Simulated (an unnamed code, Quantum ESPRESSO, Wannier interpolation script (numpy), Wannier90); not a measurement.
# CrB2 in the unnamed code and in Quantum ESPRESSO with Wannier90, part 2 of 2

Aim: run one cell of CrB2 through two programs and see how far the Hall conductivities agree.

unnamed code, and Quantum ESPRESSO with Wannier90; PBE, plane waves, spinors with spin–orbit coupling; Wannier interpolation.

So far. Step 4 (Berry-phase sums): On the meshes from coarse to fine the spin Hall component z:xy at 100 K reads 158, 190 and 203 (hbar/e) S/cm. The last step changes it by about 6 %. Step 5 (SCF on spinors, Quantum ESPRESSO): The run ends ferromagnetic, in the typed pattern.

### Step 7. The interface to Wannier90

Level of this step: PBE plane-wave DFT on spinors with spin-orbit coupling, PseudoDojo norm-conserving fully relativistic potentials; Wannier functions (Quantum ESPRESSO).

Overlaps between neighbouring points give spreads and the position operator; the spin matrices serve the spin current.

File pw2wan.in:

```
&inputpp
  outdir = './tmp', prefix = 'w', seedname = 'w'
  write_mmn = .true., write_amn = .true., write_spn = .true., spn_formatted = .true.
/
```

Started as:

```
$ OMP_NUM_THREADS=1 mpirun -n 4 pw2wannier90.x -in pw2wan.in > pw2wannier90.out
```

What it wrote:

```text
[excerpt: banner, timings and solver notes left out]
[banner, memory and clock lines left out]
     Reading nscf_save data
     ./tmp/w.save/
     IMPORTANT: XC functional enforced from input :
     Exchange-correlation= PBE
                           (   1   4   3   4   0   0   0)
     Any further DFT definition will be discarded
     Please, verify this is what you really want
     Reading collected, re-writing distributed wavefunctions
      Spin CASE ( non-collinear )
  Wannier mode is: standalone
  -----------------
  *** Reading nnkp
  -----------------
[...]
0.000000    0.000000    0.000000  1  1  1    1.000000
[... cut ...]
  *** Compute  A projections
  Number of local k points =       64
  AMN calculated
  ---------------
  *** Compute  M
  ---------------
  Number of local k points =       64
  MMN calculated
  ------------------
  *** Compute  Spin
  ------------------
  Number of local k points =       64
  SPIN calculated
  *** Orbital terms are not computed
  *** SHC terms are not computed
  ----------------
  *** Write bands
  ----------------
  *** Plot info is not printed
  *** Parity info is not printed
  ------------
  *** Stop pp
  ------------
     Internal routines:
     Internal routines:
```

Hardware: 4 MPI ranks of Arm Neoverse V2, shared host.

### Step 8. Wannier90

Wannier90 first disentangles the subspace, then fixes the gauge.

File w.win:

```
num_wann = 34
num_bands = 70
exclude_bands = 1-8
dis_win_max = 63.87
dis_froz_max = 18.55
dis_num_iter = 200
dis_conv_tol = 1e-7
dis_mix_ratio = 0.8
num_iter = 200
conv_tol = 1e-6
conv_window = 4
num_print_cycles = 50
guiding_centres = true
spinors = true
spn_formatted = true
write_u_matrices = true
begin projections
f=0.000000,0.000000,0.000000:s;p;d
f=0.333333,0.666667,0.500000:s;p
f=0.666667,0.333333,0.500000:s;p
end projections
begin unit_cell_cart
ang
 2.97000000 0.00000000 0.00000000
 -1.48500000 2.57209545 0.00000000
 0.00000000 0.00000000 3.07000000
end unit_cell_cart
begin atoms_frac
Cr 0.00000000 0.00000000 0.00000000
B 0.33333333 0.66666667 0.50000000
B 0.66666667 0.33333333 0.50000000
end atoms_frac
mp_grid = 4 4 4
begin kpoints
 0.0000000000 0.0000000000 0.0000000000
 0.0000000000 0.0000000000 0.2500000000
 0.0000000000 0.0000000000 0.5000000000
 ... (the rest of the uniform mesh)
end kpoints
```

Started as:

```
$ OMP_NUM_THREADS=1 mpirun -n 4 wannier90.x w > wannier90.out
```

What it wrote:

```text
[excerpt: banners, tables of k-points and intermediate centres left out]
                                    SYSTEM
                                    ------
                              Lattice Vectors (Ang)
                    a_1     2.970000   0.000000   0.000000
                    a_2    -1.485000   2.572095   0.000000
                    a_3     0.000000   0.000000   3.070000
                   Unit Cell Volume:      23.45211  (Ang^3)
                        Reciprocal-Space Vectors (Ang^-1)
                    b_1     2.115551   1.221414  -0.000000
[...]
 All done: wannier90 exiting
```

Numbers from this step:

| Property | Result |
| --- | --- |
| gauge-invariant spread | 17.18 Å² |
| diagonal spread | 0.002865 Å² |
| off-diagonal spread | 5.053 Å² |
| total spread | 22.24 Å² |

Interpolated by postw90 (geninterp) along a path through the zone, the model misses the run's bands near the Fermi energy by 38 meV r.m.s. (223 meV at most).

### Step 9. Berry-phase sums

The same sums are made on Wannier90's model.

A script takes Wannier90's subspace and gauge as they are, with no iterations of its own, and reads the exact spin matrices. Pairs of states closer than 0.02 eV are damped in the spin and orbital sums (the key broadening serves the optics alone). Meshes are rounded to multiples of the Wannier mesh, and the results are averaged over the point group, which imposes its zeros and equalities. The key l_leaves_out drops the listed p shells from the orbital operator. Vectors are given as (σ_yz, σ_zx, σ_xy). The axis is that of the majority spin, which the programs print as a positive magnetization (up less down electrons); the magnetic moment of electrons points against their spin, so papers that count along it give the other sign.

File berry.in:

```
seed = w
model = wannier90
reduce_mesh = true
fermi_energy = 16.55368
temperature = 100
threads = 4
electrons = 12
moments = 0.000 -0.000 1.595  -0.000 0.000 -0.026  0.000 0.000 -0.026
meshes = 28 28 28  60 60 60  92 92 92
outer_window = 1.62 63.87
frozen_window = 1.62 18.55
l_leaves_out = 2  # p shells of the metals
broadening = 0.2
plane = -0.5 -0.5 -0.0  1 0 0  0 1 0
plane_points = 61
node_window = 0.2
node_mesh = 14
```

Started as:

```
$ python berry.py berry.in
```

What it wrote:

```text
Wannier interpolation of Berry-phase quantities

 bands 70, functions 34, k-points 64 (4 4 4), neighbours 8
 states in the outer window: 57 to 69; frozen: 13 to 18
 subspace: Omega_I = 17.1791 A^2 [...]; least singular value of the projections 2.49e-01; [...]; share on the trial orbitals 0.9939
 total spread 22.2354 A^2
   n      centre (A)                     spread (A^2)
   1   -0.1484    0.5356   -0.0007     0.8053
   2   -0.6436    0.0881    0.0000     0.8559
   3   -0.0005    0.0007    0.6567     0.8652
   4   -0.0007   -0.0007    0.6973     0.9023
   5    0.4637    0.3062    0.0006     0.8053
   6    0.6590   -0.0480    0.0039     0.8607
[...]
sums are averaged over 24 operations of the point group (12 with time reversal)
 Fermi level of the model for 12 electrons at 100 K: 16.5287 eV (-25 meV from the typed one)
 model ready after 6 s

 anomalous Hall conductivity at the Fermi level (S/cm)
   mesh            T = 0: yz          zx          xy    |  T: yz          zx          xy       seconds   points summed
   28   28   28          0.0         0.0      -258.1  |         0.0         0.0      -290.9      12.3     21952
   60   60   60          0.0         0.0      -306.7  |         0.0         0.0      -334.0       7.7     13824
   92   92   92          0.0         0.0      -320.7  |         0.0         0.0      -287.7      23.6     43008
 mesh 28 28 28: spin Hall z:xy x:yz y:zx      90.9       1.2    -142.0; orbital    2087.6    2111.4    2591.7; Nernst   0.000   0.000  -0.055
 mesh 60 60 60: spin Hall z:xy x:yz y:zx     146.8      24.0     229.8; orbital    2058.3    2136.8    2567.9; Nernst   0.000   0.000   0.012
 mesh 92 92 92: spin Hall z:xy x:yz y:zx     140.9      24.5     177.3; orbital    2035.4    2134.2    2609.6; Nernst   0.000   0.000   0.699
 largest part removed by the averaging on the shifted mesh 28 28 28 (noise of model and mesh): ahc 6, shc 123, ohc 131

 at the Fermi level, T = 100 K: states below 12.000, density of states 2.104 /eV a cell
 anomalous Nernst conductivity yz zx xy (A/(m K)):     0.000     0.000     0.699
 plasma energies xx yy zz (eV):    4.905    4.905    5.739
 spin moment of the model (muB):    0.000    0.000    1.630
 orbital moment about the atoms (muB):   0.0000   0.0000  -0.0266
 spin Hall conductivity ((hbar/e) S/cm); rows current, columns field
   x         0.0        0.0        0.0
             0.0        0.0       24.5
             0.0     -177.3        0.0
   y         0.0        0.0      -24.5
             0.0        0.0        0.0
           177.3        0.0        0.0
   z         0.0      140.9        0.0
          -140.9        0.0        0.0
             0.0        0.0        0.0
 orbital (atom-centred) Hall conductivity ((hbar/e) S/cm); rows current, columns field
   x         0.0        0.0        0.0
             0.0        0.0     2134.2
             0.0    -2609.6        0.0
   y         0.0        0.0    -2134.2
             0.0        0.0        0.0
          2609.6        0.0        0.0
   z         0.0     2035.4        0.0
         -2035.4        0.0        0.0
             0.0        0.0        0.0
[...]
curvature map on 61 x 61 points: largest |Omega| x y z (A^2)       34.0       35.0     4275.6

 touching points of neighbouring bands within 0.2 eV: 40 found (10 s; the search isn't exhaustive)
    k (fractional)              lower band  E-EF (eV)  Chern number
  -0.0001  -0.0006  -0.3506       14       0.101 line or unresolved
   0.2425  -0.1701   0.1035       12       0.152 line or unresolved
  -0.0016   0.0019   0.3506       14       0.102 line or unresolved
   0.1598   0.0717  -0.1024       12       0.176 line or unresolved
  -0.4133   0.2945  -0.1250       12       0.061       +1
  -0.4654  -0.2427   0.0002       13       0.008 line or unresolved
  -0.2438  -0.4661  -0.0005       13       0.010 line or unresolved
   0.1177   0.2930  -0.1251       12       0.054 line or unresolved
   0.2243   0.3900   0.0006       13      -0.151 line or unresolved
  -0.2913   0.4058   0.1227       12       0.055 line or unresolved
   0.2940   0.1152  -0.1221       12       0.061 line or unresolved
   0.2966   0.2417   0.0004       13      -0.003 line or unresolved
   0.1657   0.0712   0.1023       12       0.172 line or unresolved
  -0.5000   0.4999   0.1513       11      -0.154       -1
  -0.4159   0.1196   0.1241       12       0.059       -1
   0.3327  -0.3307   0.0544       12      -0.007 line or unresolved
  -0.3384  -0.2314  -0.0003       13      -0.087 line or unresolved
  -0.0722  -0.1602   0.1038       12       0.164 line or unresolved
   0.3563   0.4156   0.0001       13      -0.126 line or unresolved
   0.4222  -0.1203  -0.1247       12       0.076       +1
   0.4009   0.2258   0.0003       13      -0.147 line or unresolved
  -0.0001  -0.3215  -0.0445       12      -0.010 line or unresolved
  -0.2474  -0.4705  -0.0004       13       0.021 line or unresolved
  -0.1464  -0.0760  -0.1006       12       0.188 line or unresolved
  -0.2562  -0.2676  -0.0001       13       0.034 line or unresolved
   0.0727  -0.2318   0.1049       12       0.155 line or unresolved
   0.3824   0.2254   0.0005       13      -0.154 line or unresolved
   0.4193  -0.4210  -0.1266       12       0.019 line or unresolved
   0.1070  -0.2108   0.1014       12       0.164 line or unresolved
  -0.4999  -0.0001  -0.1640       12      -0.042       -1
  -0.2350  -0.2363  -0.1446       12       0.076       -1
   0.3222   0.2348   0.0006       13      -0.054 line or unresolved
  -0.2323  -0.3289  -0.0005       13      -0.066 line or unresolved
   0.4207  -0.1188   0.1242       12       0.078       -1
  -0.1141   0.4036  -0.1223       12       0.055       +1
  -0.2346   0.4690   0.1449       12       0.068       +1
  -0.2350  -0.2362   0.1448       12       0.077       +1
  -0.2912  -0.2436  -0.0002       13       0.007 line or unresolved
   0.2353  -0.4706   0.1448       12       0.076       +1
  -0.4693   0.2334   0.1449       12       0.067 line or unresolved

 done after 64 s
```

The job ended after 64 s (4 threads; peak memory 0.34 GiB; 3.5 min of CPU time).

Counting electrons on the dense mesh moves the Fermi energy by -25 meV from the typed one; the mesh and smearing of the self-consistent run and the miss of the model all enter. All sums of the script use the moved value.

The model follows the run's bands within 1.5 eV of the Fermi energy to 38 meV r.m.s. and 223 meV at worst, inside the 50 and 400 meV that were set as limits.

On the meshes from coarse to fine the Hall conductivity along the spin axis at 100 K reads -291, -334 and -288 S/cm. The last step changes it by about 16 %, so the sum is not converged.

On the meshes from coarse to fine the spin Hall component z:xy at 100 K reads 91, 147 and 141 (hbar/e) S/cm. The last step changes it by about 4 %.

### Step 10. The two chains compared

Potentials: norm-conserving in the unnamed code, norm-conserving in Quantum ESPRESSO (the same PseudoDojo files). Cutoffs 900 and 966 eV, self-consistent meshes 7×7×6 and 7×7×6, smearing 0.05 and 0.136 eV.

| quantity | unnamed code | Quantum ESPRESSO |
| --- | --- | --- |
| Hall conductivity along the spin axis (S/cm) | -420 | -288 |
| spin Hall conductivity ((hbar/e) S/cm) | 203 | 141 |
| miss along the path near the Fermi energy, r.m.s. (eV) | 0.03290 | 0.0377 |

The runs together. Anomalous Hall conductivity against shift of the Fermi energy, zero at the neutral filling:

| shift of the Fermi energy (eV) | unnamed code (S/cm) | Quantum ESPRESSO (S/cm) |
| --- | --- | --- |
| -1.4 | 228 | 251 |
| -1.2 | -53.0 | -72.1 |
| -1.0 | 35.8 | -33.4 |
| -0.8 | -91 | -42.4 |
| -0.6 | -769 | -393 |
| -0.4 | 230 | -50.5 |
| -0.2 | 198 | 118 |
| 0.0 | -420 | -288 |
| 0.2 | 60.9 | 136 |
| 0.4 | 23.1 | 92.9 |
| 0.6 | 23.4 | 87.1 |
| 0.8 | -307 | -310 |
| 1.0 | -474 | -450 |
| 1.2 | -769 | -735 |
| 1.4 | -401 | -412 |

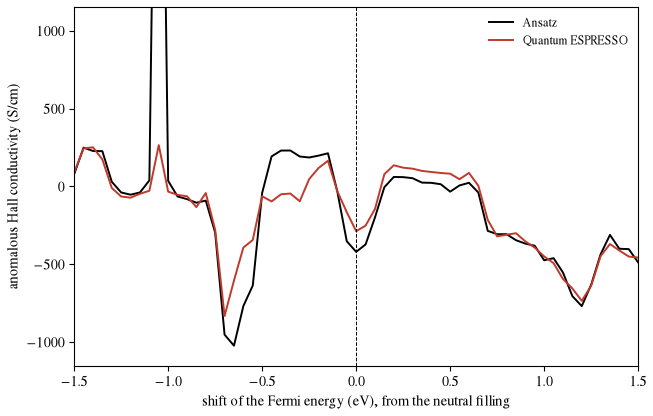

Anomalous Hall conductivity against shift of the Fermi energy.

### Step 11. Outcome

```json
{
 "Hall conductivity along the spin axis, the unnamed code": "-420 S/cm",
 "Hall conductivity along the spin axis, Quantum ESPRESSO": "-288 S/cm",
 "spin Hall conductivity, the unnamed code": "203 (hbar/e) S/cm",
 "spin Hall conductivity, Quantum ESPRESSO": "141 (hbar/e) S/cm"
}
```

The Hall conductivities, -420 and -288, differ by 31 % of the larger, more than the last mesh step of either sum. The cause can lie in the models or in the self-consistent states themselves; these runs don't tell which. The spin Hall conductivities, 203 and 141, differ by 31 % of the larger, more than the last mesh step of either sum. The cause can lie in the models or in the self-consistent states themselves; these runs don't tell which. In doubt for the unnamed code: the Hall value (on a common mesh the model from a second program gives -288 against -420 for one component) and the spin Hall value (on the coarsest mesh the averaging over the point group removed a part that isn't small against it). A shift of the Fermi energy by ±0.1 eV moves the largest component of the unnamed-code model between -420 and -33.9 S/cm, so doping, disorder or another functional can change it much. Narrow spikes in the scan can be artefacts of the mesh. In doubt for Quantum ESPRESSO: the Hall value (not converged in the mesh) and the spin Hall value (on the coarsest mesh the averaging over the point group removed a part that isn't small against it). Over the scan the two curves (xy) lie furthest apart at a shift of -1.05 eV (4510 against 266), which is 94 % of the larger curve's peak; it is a single point of the scan and may be an artefact of the mesh. Both models are summed by one script on like meshes, so this tests the states and the Wannier functions, not the sum. The spin operators differ too: projected for the unnamed code, exact for Quantum ESPRESSO. postw90, at 0 K, on coarse meshes and at the typed Fermi energy (+25 meV from the one used above), gives a Hall vector of (28, -157, -171) S/cm on 20×20×20 and a spin Hall component z:xy of 47.9 on 20×20×20; sums at 0 K on such meshes scatter widely, and this one lies far from the dense value. The self-consistent runs give net moments of 1.66 and 1.66 μB a cell. In the results only the spin Hall component with the spin along the moments is given; where spin–orbit splittings are small, it also hangs on the damping of close pairs (0.02 eV here). Only the intrinsic part is computed; wherever there are carriers, scattering adds side-jump and skew parts of either sign. The typed magnetic state was kept; it was not shown to be the lowest, and a real sample may order otherwise.

[Logs and program files are shortened in this print: banners, set-up blocks, solver, clock and traceback lines can be left out without a mark of their own.]

[Logs are printed without paths, hosts, clocks, repeated set-up lines and the standing remarks that a program may print on its own settings, such as how far it seeks lower states.]

[Hosts, paths, dates, database ids (printed as entryN), source tags and the programs' standing remarks are cut or masked in the printed files.]

[Where a cell is said to come from a database of computed structures, the database is the Materials Project.]

[Lattice constants of own cells that a recipe calls measured were typed without a cited source.]

[This study's Quantum ESPRESSO runs used version 7.5.]
